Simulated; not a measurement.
**Run report: MgAl$_{15}$P$_{16}$ (charge −1), single-point calculation**

MgAl$_{15}$P$_{16}$ (defect cell, 32 atoms in the cell, total charge −1), computed with DFT, PBE, plane waves, PAW, no spin polarisation.

The structure derives from a Materials Project entry.

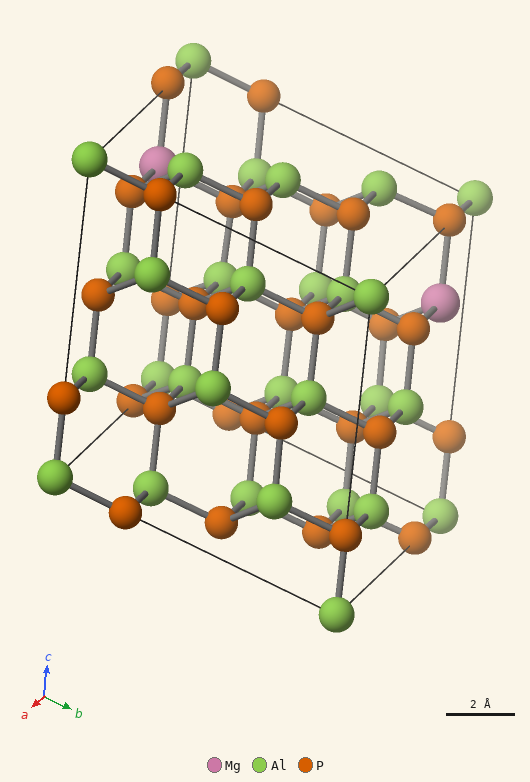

*The structure (ball-and-stick view of the cell of the calculation, seen slightly off an axis). An atom can appear more than once, as a periodic image.*

## The input
```yaml
crystal:
  lattice:
    - [5.5073398859, 5.5073398859, -5.5073398859]
    - [-5.5073398859, -5.5073398859, -5.5073398859]
    - [-5.5073398859, 5.5073398859, 5.5073398859]
  atoms:
    - { symbol: Mg, position: [0.2501474057, 0.00033659, 0.7505875828] }
    - { symbol: Al, position: [0.5032526968, 0.7519691122, 0.7505657517] }
    - { symbol: Al, position: [0.7501408483, 0.5003826073, 0.7505851439] }
    - { symbol: Al, position: [0.7501318762, 0.0003737807, 0.2505728853] }
    - { symbol: Al, position: [0.0017172908, 1.0004008903, 0.0036740789] }
    - { symbol: Al, position: [0.2501355937, 0.7519674136, 0.003687797] }
    - { symbol: Al, position: [0.4985216735, 0.5018886532, -0.001030342] }
    - { symbol: Al, position: [0.7516448246, 0.2487991149, -0.001018207] }
    - { symbol: Al, position: [0.0017444347, 0.2535027061, 0.7505700004] }
    - { symbol: Al, position: [0.5032411551, 0.0003913578, 0.5021532581] }
    - { symbol: Al, position: [0.7486256051, 0.7472888301, 0.4974670506] }
    - { symbol: Al, position: [-0.0029714488, 0.7472839914, 0.2490521388] }
    - { symbol: Al, position: [0.2501356126, 0.500374134, 0.2505815788] }
    - { symbol: Al, position: [0.4985372655, 0.2487976836, 0.2520829015] }
    - { symbol: Al, position: [-0.0029919689, 0.4988535474, 0.4974449637] }
    - { symbol: Al, position: [0.2501342203, 0.2534806351, 0.5021681418] }
    - { symbol: P, position: [0.2501284856, 1.0003785816, 0.01161874] }
    - { symbol: P, position: [0.5007137024, 0.75274669, 0.0011479314] }
    - { symbol: P, position: [0.74834104, 0.4986027624, -0.0017918252] }
    - { symbol: P, position: [0.7519274443, 0.0003946413, 0.4999924514] }
    - { symbol: P, position: [-0.0004521504, 1.0003866353, 0.2523512104] }
    - { symbol: P, position: [0.2501333469, 0.7497904845, 0.2523646637] }
    - { symbol: P, position: [0.4977688209, 0.498607097, 0.2487900392] }
    - { symbol: P, position: [0.74832957, 0.247995167, 0.2487727504] }
    - { symbol: P, position: [0.0025002797, 0.250981754, 0.0011504938] }
    - { symbol: P, position: [0.511178325, 1.0003813984, 0.7505649191] }
    - { symbol: P, position: [0.7519331774, 0.7497967973, 0.7505700962] }
    - { symbol: P, position: [-0.0108963866, 0.7393515097, 0.4895358395] }
    - { symbol: P, position: [0.2501294061, 0.5021606076, 0.4999941115] }
    - { symbol: P, position: [0.5007238564, 0.2509772942, 0.502942019] }
    - { symbol: P, position: [-0.0004463729, 0.5021715466, 0.7505673354] }
    - { symbol: P, position: [0.2501338581, 0.2613658206, 0.7505705935] }
  host:
    lattice:
      - [0.0, 2.7536699429, 2.7536699429]
      - [2.7536699429, 0.0, 2.7536699429]
      - [2.7536699429, 2.7536699429, 0.0]
    atoms:
      - { symbol: Al, position: [0.0, 0.0, 0.0] }
      - { symbol: P, position: [0.75, 0.75, 0.75] }
total_charge: -1
basis:
  ecutwfc: 420
  xc_grid: 2
kpoints:
  mp_grid: { grid: [2, 2, 2], shift: [0.5, 0.5, 0.5] }
hamiltonian:
  xc: pbe
scf:
  occupations: { method: tetrahedron }
output:
  forces: true
  eigenvalues: true
```

Run as:
```bash
dft run input.yaml --threads 4 --pin off --max-ram 10240MiB --backend cpu --events-out ev --progress --plain --runs-dir out
```

## The program's output
```
Warning: output.forces, output.stress, relax.cell or npt_langevin: where a Kohn–Sham band that disperses or a degenerate level is filled in part under the method tetrahedron, the forces or the stress that this run publishes need not agree with its energy (scf.occupations.method in the input reference, under Limitations); prefer a smearing scheme for the forces or the stress
Warning: at least one further symmetry operation maps every atom of the structure, as the run holds it, onto an atom to within 2.59e-5 (fractional), and is not used: no operation is sought that the atoms, as the run holds them, miss by more than 2.00e-5, twice crystal.symmetry.tolerance (1.0e-5). The run uses 1 unitary operations. The run imposes no operation that its atoms and lattice do not hold. Figures that only the operations left out would make equal are not made equal, and some can differ by far more than the structure misses those operations by: interpolated phonon frequencies and what the tetrahedron methods give by atom among them (crystal.symmetry.tolerance lists what is known). If the more symmetric structure is meant (of a frozen-density pass: in the run whose state it reads), write the positions to more decimals or symmetrise them. If the atoms are displaced on purpose, the operation is rightly left out
band count auto-derived: 104 (N_el = 136.0; filled up to band 68; 100 by the electrons, moments and atoms)
Engine: dft, x86_64-unknown-linux-gnu
Pseudopotentials: kind: paw
Pseudopotential: Mg, paw, valence charge 10, recommended cutoff 420 eV (normal), Mg.paw
Pseudopotential: Al, paw, valence charge 3, recommended cutoff 420 eV (normal), Al.paw
Pseudopotential: P, paw, valence charge 5, recommended cutoff 420 eV (normal), P.paw
Functional definition: PBE
  parameter kappa = 0.804
  parameter beta = 0.06672455060314922
  exchange = pbe_x(kappa = kappa, mu = beta*pi^2/3)
  correlation = pbe_c(beta = beta)
Crystal: 32 atoms, lattice volume = 668.168 Å³
Basis set: ecut = 420 eV, 13067 PW (Γ), exchange–correlation on 128×128×128 points (8 copies of the dense FFT grid, shifted against one another)
Bands: 104, of which v1, the nominal top of the filled ones, is band 68 counted from 1 (67 counted from 0)
Symmetry: 1 space group operations
Space group: P1 (ITA 1), of the structure as read, at distance tolerance 8.7e-5 Å
k-points: 4 of 8 (time reversal used)
Non-local potential: Mg, projectors of the file, l = 0: 3, l = 1: 2, l = 2: 1
Non-local potential: Al, projectors of the file, l = 0: 2, l = 1: 2, l = 2: 1
Non-local potential: P, projectors of the file, l = 0: 2, l = 1: 2, l = 2: 2
PAW form: soft (Blöchl's): semilocal exchange-correlation on the pseudo side does not see the compensation charge
PAW one-centre angular grid: Mg, 110 points (default); XC on 64 Gauss nodes
PAW one-centre angular grid: Al, 110 points (default); XC on 64 Gauss nodes
PAW one-centre angular grid: P, 110 points (default); XC on 64 Gauss nodes
Initial density: superposition of atomic densities (neutral atoms scaled as one to the charged cell's electrons: chi_scale 0, normalization atom), corrected by the library's trained network
Initial wavefunctions: pseudopotential atomic-orbital guess
Functional: x = pbe(κ = 0.804, μ = 0.2195149727645171), c = pbe(β = 0.06672455060314922)
SCF iter   1: F=—  HF=-22091.342483 eV  |F-HF|=—  |Δ(HF+E_count)|=         —  Δρ=4.56e-3  dr2=2.29e-1  ethr=1.77e-3  ⟨swp⟩=9.0  Hψ=2407  notcnv=0  defer=31
preconditioner: auto → Resta (q_TF=auto, 2.093 Å⁻¹)  ε∞=4.6  [insulator: Δε(μ)=2.074 eV  Ē_g=8.536 eV  n_scr=86 (ndim 8)  ℏωp=16.3 eV  f_vac=0.000  ε∞_Penn≈4.6]
SCF iter   2: F=—  HF=-22091.271254 eV  |F-HF|=—  |Δ(HF+E_count)|=   7.12e-2  Δρ=2.02e-3  dr2=4.68e-2  ethr=1.68e-4  ⟨swp⟩=2.5  Hψ=787  notcnv=0  defer=116
SCF iter   3: F=—  HF=-22091.255381 eV  |F-HF|=—  |Δ(HF+E_count)|=   1.59e-2  Δρ=4.15e-4  dr2=1.92e-3  ethr=3.44e-5  ⟨swp⟩=3.2  Hψ=618  notcnv=0  defer=116
SCF iter   4: F=—  HF=-22091.255304 eV  |F-HF|=—  |Δ(HF+E_count)|=   7.70e-5  Δρ=8.30e-5  dr2=7.91e-5  ethr=1.41e-6  ⟨swp⟩=3.2  Hψ=641  notcnv=0  defer=116
SCF iter   5: F=—  HF=-22091.255678 eV  |F-HF|=—  |Δ(HF+E_count)|=   3.74e-4  Δρ=3.23e-5  dr2=1.18e-5  ethr=5.82e-8  ⟨swp⟩=3.2  Hψ=649  notcnv=0  defer=116
SCF iter   6: F=—  HF=-22091.255686 eV  |F-HF|=—  |Δ(HF+E_count)|=   7.52e-6  Δρ=6.48e-6  dr2=4.38e-7  ethr=8.70e-9  ⟨swp⟩=3.2  Hψ=619  notcnv=0  defer=116
SCF iter   7: F=-22091.255686 eV  HF=-22091.255686 eV  |F-HF|=1.59e-8  |Δ(HF+E_count)|=   4.97e-7  Δρ=2.01e-6  dr2=5.06e-8  ethr=7.35e-11  ⟨swp⟩=11.8  Hψ=2321  notcnv=0
SCF 1 converged in 7 iterations: F = -22091.255686 eV  dr2 = 5.06e-8
  greatest PAW one-centre occupation: 1.000 electrons in one spin orbital (limit 2), on the Mg atom at site 0 (counted from 0), in its partial waves of l = 0
SCF converged after 7 iterations
Stability not checked: this state was not tested for a lower state beside it, because cold or Methfessel-Paxton smearing, or corrected tetrahedra, fill the levels in a way that the test cannot read (fill_not_monotonic; see scf.lower_state_search)
Free energy (F): -22091.255686 eV
Harris-Foulkes:  -22091.255686 eV  (|F-HF|=1.59e-8)
Internal energy: -22091.255686 eV  (E = F + TS)
E sigma→0 (E₀):  -22091.255686 eV
Fermi energy:    4.663599 eV
--- Per-component energies (eV) ---
  E_band       = -294.264080
  E_kinetic    = 1558.877573
  E_local      = -3366.763417  (includes V_loc(G=0)·N_el)
  E_nonlocal   = 800.113291
  E_hartree    = 1188.219164
  E_xc         = -1620.419643
  E_vxc        = -1457.879247  (∫ρ·V_xc dr)
  E_paw        = -16415.115469  (= ΣΔE_a)
  E_vpaw       = -205.051461  (= ΣTr[D̂ρ^β])
  E_aug_tail   = 0.000015  (compensation charges beyond the density's cutoff)
  E_ewald      = -4236.167201
  E_smearing   = -0.000000  (= −TS)
  E_closure    = -0.000000  (closes the sum)
  E_deformation_potential = -11.792061  (in the stress; not in F)
  Σ components = -22091.255686   (vs F -22091.255686, Δ=0.00e0)
--- Forces (eV/Å), atoms counted from 1 ---
  atom   1  Mg    -0.00038724    -0.00061906    -0.00038928
  atom   2  Al    -0.00055047    -0.00044525     0.00174246
  atom   3  Al     0.00031737    -0.00027637    -0.00024544
  atom   4  Al     0.00019661    -0.00037629    -0.00013956
  atom   5  Al     0.00066602    -0.00112339    -0.00012877
  atom   6  Al     0.00153150    -0.00054168    -0.00039118
  atom   7  Al     0.00051917     0.00191621     0.00012567
  atom   8  Al    -0.00133105    -0.00017221     0.00027782
  atom   9  Al     0.00030117     0.00032322     0.00219396
  atom  10  Al    -0.00021753    -0.00129357     0.00051487
  atom  11  Al    -0.00142108     0.00036924    -0.00011459
  atom  12  Al    -0.00025375     0.00047052    -0.00136918
  atom  13  Al    -0.00014757    -0.00024117    -0.00018592
  atom  14  Al     0.00021774     0.00000084    -0.00155601
  atom  15  Al    -0.00043482     0.00191380    -0.00047139
  atom  16  Al     0.00138109     0.00032120     0.00027459
  atom  17  P      0.00161108    -0.00174356    -0.00155309
  atom  18  P     -0.00097007    -0.00195215    -0.00102314
  atom  19  P      0.00092202    -0.00085590     0.00191157
  atom  20  P      0.00080932     0.00194638    -0.00062491
  atom  21  P     -0.00094590     0.00196996     0.00086454
  atom  22  P     -0.00184980     0.00077285     0.00063113
  atom  23  P      0.00197409    -0.00096957     0.00102966
  atom  24  P      0.00084454    -0.00170422     0.00052528
  atom  25  P      0.00201817     0.00113360    -0.00085716
  atom  26  P     -0.00150076    -0.00145558     0.00173913
  atom  27  P      0.00060681     0.00067620    -0.00166893
  atom  28  P     -0.00139418     0.00151520    -0.00148050
  atom  29  P     -0.00192166    -0.00085077    -0.00084755
  atom  30  P     -0.00099824     0.00092719     0.00209416
  atom  31  P     -0.00095197    -0.00083817    -0.00192271
  atom  32  P      0.00135634     0.00120621     0.00104484
  max |Σ_I F_I| component: 3.72e-6 eV/Å
--- Band table (eV) ---
  k-point 0: bands = ["-69.3853", "-36.1400", "-36.1399", "-36.1399", "-5.9623", "-5.9623", "-5.9623", "-5.7264", "-4.7442", "-4.7442", "-4.7442", "-4.7417", "-4.7417", "-4.7350", "-4.7350", "-4.7350", "-4.4785", "-4.4785", "-4.4784", "-4.3446", "-0.0857", "-0.0857", "-0.0856", "-0.0693", "-0.0693", "-0.0647", "-0.0646", "-0.0645", "0.0554", "0.0554", "0.0555", "0.9252", "1.6803", "1.6804", "1.6804", "1.8232", "2.1372", "2.1372", "2.1372", "2.1863", "2.1864", "2.1864", "2.2390", "2.2390", "2.3775", "2.3775", "2.3776", "2.7980", "3.2264", "3.2312", "3.2313", "3.2313", "3.2512", "3.2512", "3.3050", "3.3050", "3.3051", "3.6444", "3.6444", "3.6445", "4.3278", "4.3278", "4.3278", "4.3359", "4.3359", "4.6634", "4.6636", "4.6636", "7.4993", "7.4993", "7.4993", "7.5544", "7.5544", "7.5545", "7.6816", "7.6817", "7.7221", "7.7221", "7.7221", "7.8001", "8.1106", "8.1107", "8.1107", "8.5382", "9.8438", "9.8438", "9.8439", "9.8889", "9.8889", "9.9783", "9.9784", "9.9786", "10.0647", "10.0647", "10.1011", "10.1011", "10.1013", "10.1226", "10.1229", "10.1229", "10.2157", "10.2157", "10.2157", "10.4214"]
  k-point 1: bands = ["-69.3853", "-36.1400", "-36.1399", "-36.1399", "-6.3277", "-5.5939", "-5.5329", "-5.5328", "-5.4019", "-5.0127", "-4.9905", "-4.9905", "-4.9346", "-4.6729", "-4.5666", "-4.5039", "-4.5039", "-4.2899", "-4.2021", "-4.2020", "-0.2978", "-0.2842", "-0.1948", "-0.1948", "-0.1763", "-0.1381", "-0.0259", "0.0511", "0.0511", "0.3026", "0.8446", "1.2850", "1.3561", "1.3561", "1.5138", "1.5456", "1.6050", "1.6050", "1.9382", "2.2218", "2.3551", "2.3932", "2.3932", "2.9043", "2.9044", "2.9118", "2.9641", "2.9695", "2.9726", "2.9726", "3.0426", "3.0427", "3.0580", "3.2189", "3.2817", "3.2817", "3.5875", "3.7296", "3.8641", "3.9175", "3.9175", "3.9826", "4.0412", "4.1710", "4.1711", "4.1822", "4.5560", "4.5561", "6.8229", "7.4880", "7.4880", "7.6955", "8.2559", "8.2559", "8.3335", "8.3433", "8.4093", "8.4763", "8.5473", "8.5635", "8.6493", "8.6493", "8.7010", "8.7490", "8.7491", "8.7635", "9.0257", "9.2154", "9.5161", "9.5161", "9.5531", "9.5611", "9.6138", "9.6138", "9.6590", "10.0139", "10.0425", "10.0425", "10.0524", "10.0834", "10.1550", "10.1551", "10.2508", "10.2965"]
  k-point 2: bands = ["-69.3853", "-36.1400", "-36.1399", "-36.1399", "-6.3277", "-5.5939", "-5.5328", "-5.5328", "-5.4020", "-5.0127", "-4.9905", "-4.9905", "-4.9346", "-4.6729", "-4.5666", "-4.5039", "-4.5039", "-4.2899", "-4.2021", "-4.2020", "-0.2978", "-0.2842", "-0.1948", "-0.1948", "-0.1763", "-0.1381", "-0.0259", "0.0511", "0.0511", "0.3026", "0.8446", "1.2850", "1.3561", "1.3561", "1.5138", "1.5456", "1.6050", "1.6050", "1.9382", "2.2218", "2.3551", "2.3932", "2.3932", "2.9043", "2.9044", "2.9118", "2.9641", "2.9695", "2.9726", "2.9726", "3.0426", "3.0427", "3.0580", "3.2189", "3.2817", "3.2817", "3.5875", "3.7296", "3.8641", "3.9175", "3.9175", "3.9826", "4.0412", "4.1711", "4.1711", "4.1822", "4.5560", "4.5561", "6.8229", "7.4880", "7.4880", "7.6955", "8.2559", "8.2559", "8.3335", "8.3433", "8.4093", "8.4762", "8.5473", "8.5635", "8.6493", "8.6493", "8.7010", "8.7490", "8.7492", "8.7634", "9.0257", "9.2153", "9.5161", "9.5162", "9.5531", "9.5611", "9.6138", "9.6138", "9.6590", "10.0139", "10.0425", "10.0425", "10.0524", "10.0834", "10.1550", "10.1551", "10.2509", "10.2965"]
  k-point 3: bands = ["-69.3853", "-36.1400", "-36.1399", "-36.1399", "-6.3277", "-5.5939", "-5.5329", "-5.5328", "-5.4019", "-5.0127", "-4.9905", "-4.9905", "-4.9346", "-4.6729", "-4.5666", "-4.5040", "-4.5039", "-4.2898", "-4.2021", "-4.2020", "-0.2978", "-0.2842", "-0.1948", "-0.1948", "-0.1763", "-0.1381", "-0.0259", "0.0511", "0.0511", "0.3026", "0.8446", "1.2850", "1.3561", "1.3561", "1.5137", "1.5456", "1.6050", "1.6050", "1.9382", "2.2218", "2.3552", "2.3932", "2.3932", "2.9043", "2.9044", "2.9117", "2.9641", "2.9695", "2.9726", "2.9727", "3.0426", "3.0427", "3.0580", "3.2189", "3.2817", "3.2817", "3.5875", "3.7296", "3.8641", "3.9175", "3.9175", "3.9826", "4.0412", "4.1710", "4.1711", "4.1822", "4.5560", "4.5561", "6.8229", "7.4880", "7.4881", "7.6954", "8.2559", "8.2559", "8.3335", "8.3433", "8.4094", "8.4762", "8.5474", "8.5635", "8.6492", "8.6493", "8.7011", "8.7491", "8.7492", "8.7634", "9.0256", "9.2153", "9.5161", "9.5162", "9.5531", "9.5611", "9.6137", "9.6138", "9.6591", "10.0139", "10.0425", "10.0425", "10.0523", "10.0834", "10.1550", "10.1551", "10.2509", "10.2965"]
```

## Summary

| quantity | value |
| --- | --- |
| outcome | converged |
| electrons treated | 136 |
| free energy | −22091.2557 eV |
| Fermi energy | 4.664 eV |
| gap on the k-point mesh | 2.16 eV |
| largest force (length of the vector) | 0.003 eV/Å |
| hardware | 4 threads of Intel Xeon (Sapphire Rapids), 32 GiB of memory available, shared host |
| wall time | 5.7 s (CPU time 21 s) |
| peak memory | 1.5 GiB |

## Notes

Settings chosen away from the usual ones: scf.occupations.width removed; scf.occupations.method set to tetrahedron (from gaussian). The cell is charged and computed with a neutralising background, so its energy and pressure depend on the cell and aren't those of a real crystal.
